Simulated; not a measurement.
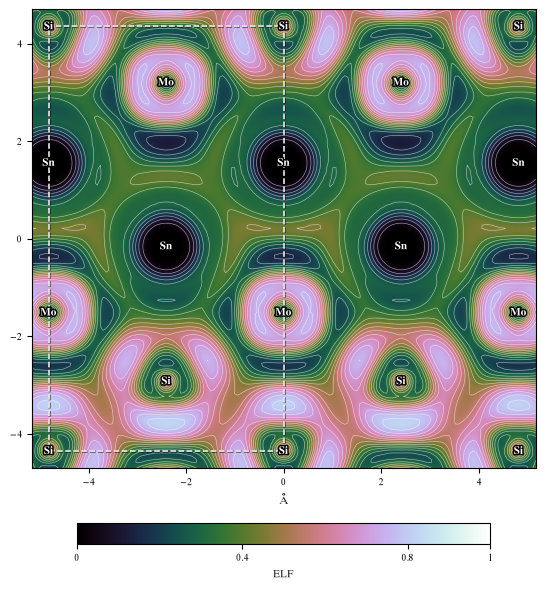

Figure. SiSnMo. Electron localisation function on the (010) plane of the conventional cell.

Space group P4mm; computed without spin polarisation.

Level of theory: DFT PBE, scalar-relativistic, plane waves, PAW.

In a PAW calculation such maps are meaningful between the atoms, not at the nuclei.

Q: What do the fields say about this system?

A: Atoms in the plane: Si, Sn and Mo.
Si–Mo (2.67 Å): the ELF peaks at about 0.80 in the valence shell of Si, 0.9 Å from its nucleus, and is about 0.50 at the midpoint.
Sn–Mo (2.77 Å): the ELF is about 0.40 at the midpoint.
Si–Sn (2.77 Å): the ELF peaks at about 0.55 in the valence shell of Si, 0.9 Å from its nucleus, and drops to about 0.25 between the two atoms: no shared electron pair shows on this line.
The features right at Mo lie inside the PAW spheres, where the map follows smoothed inner orbitals and isn't to be read closely.

Q: Metal or insulator at this level of theory?

A: It is gapless in this calculation (a metal or semimetal).

Cost: the PBE cell relaxation behind this (12 atoms in its input) took 5.2 min (wall time) on 2 threads of virtual AMD Turin (Zen 5), with a peak memory of 0.89 GiB. The host was shared, so the time is rough. The program was a development build.
